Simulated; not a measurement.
# Lattice vibrations of ScBi along high-symmetry lines

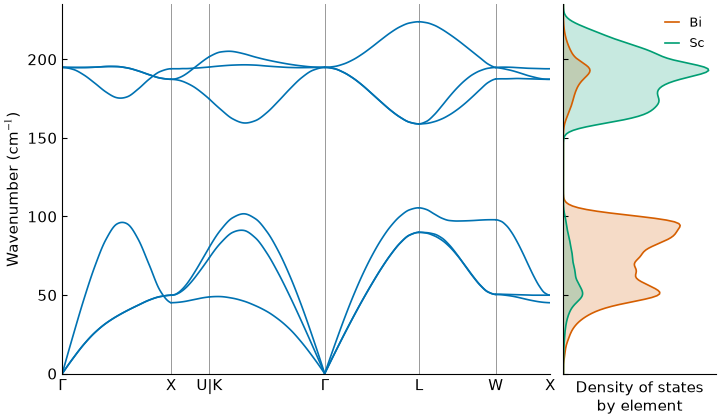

ScBi in the cubic space group Fm3̄m, a = 5.941 Å. The plot shows phonons computed with PBEsol by density-functional perturbation theory on 4 × 4 × 4 wavevectors (a plane-wave cutoff of 420 eV and 12 × 12 × 12 k-points), at the computed lattice constants. The density of states beside it is slightly smoothed.

The highest frequency on these lines is 224 cm⁻¹, at L. Between 106 and 159 cm⁻¹ there are no modes; this gap parts the acoustic from the optical branches. Under the gap Bi carries about 90 % of the kinetic energy, over it Sc carries about 90 %. Half of the modes lie below 106 cm⁻¹, and the density of states is highest near 193 cm⁻¹. Along Γ–L, for example, the two lowest branches coincide: they are the transverse acoustic pair, which reaches 89.9 cm⁻¹ at L. At 300 K the thermal energy kT corresponds to 209 cm⁻¹; the harmonic heat capacity then reaches 96 % of the classical 3R per mole of atoms. The zero-point energy comes to 24.1 meV per atom.

| point | frequencies (cm⁻¹) |
| --- | --- |
| Γ | 0.0 (3×), 195 (3×) |
| X | 45.1, 49.9 (2×), 187 (2×), 194 |
| U, K | 48.8, 73.8, 80.5, 175, 195, 202 |
| L | 89.9 (2×), 106, 159 (2×), 224 |
| W | 50.4 (2×), 97.9, 188, 195 (2×) |

The structure is taken as given: this run doesn't tell whether it is the form that the compound takes at room conditions.

Cost of the run (DFPT phonons, PBEsol, ScBi, 2 atoms, k-mesh 12×12×12, cutoff 420 eV, q-mesh 4×4×4): 6.3 min of wall time on 4 threads of Arm Neoverse V1, shared host.
